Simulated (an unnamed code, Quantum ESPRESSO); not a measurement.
# One crystal, two programs: phonons of Si

Si, cubic, space group Fd3̄m (No. 227). All runs use LDA. The cells differ a little: a = 5.402 Å (unnamed code) and a = 5.394 Å (Quantum ESPRESSO).

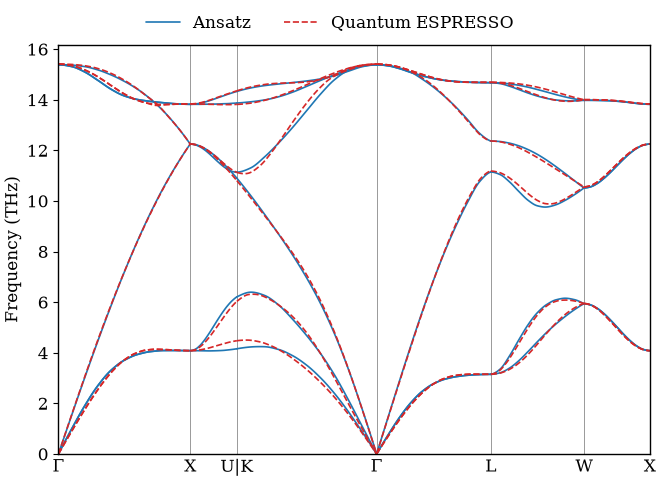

| branch at L | unnamed code (THz) | Quantum ESPRESSO (THz) |
| --- | --- | --- |
| 1 | 3.15 | 3.15 |
| 2 | 3.15 | 3.15 |
| 3 | 11.15 | 11.18 |
| 4 | 12.37 | 12.37 |
| 5 | 14.67 | 14.69 |
| 6 | 14.67 | 14.69 |

At the labelled points that lie on all the meshes, no frequency differs by more than 0.04 THz, or 0.2 % of the highest one. The largest difference on the whole path is 0.31 THz, between U and X, about 10 % of the way from U, where both curves are interpolated. Besides the program, at least the pseudopotentials, the cutoffs, the k-point meshes and the mesh or supercell behind the force constants differ between the runs. At points that aren't on all the meshes interpolation adds differences of its own.

The crystal structure behind this run, an ordinary form of Si, was measured under non-ambient conditions.

Values given without a source come from calculations.

Wall times in the study that this comes from, which may hold more runs than are used here (LDA, Si), on shared hosts:

| program | run | atoms | k-mesh | cutoff | q-mesh | third-order supercell | dense mesh | hardware | wall time |
| --- | --- | --- | --- | --- | --- | --- | --- | --- | --- |
| unnamed code | finite-displacement phonons and thermal conductivity | 2 in the unit cell | 12×12×12 | 420 eV | 6×6×6 | 3×3×3 | 19×19×19 | 8 threads of Arm Neoverse V1 | 46 min |

Each time is that of one step. Some steps read the files of earlier runs, which need not all be listed here.

[This study's Quantum ESPRESSO runs used version 7.5.]
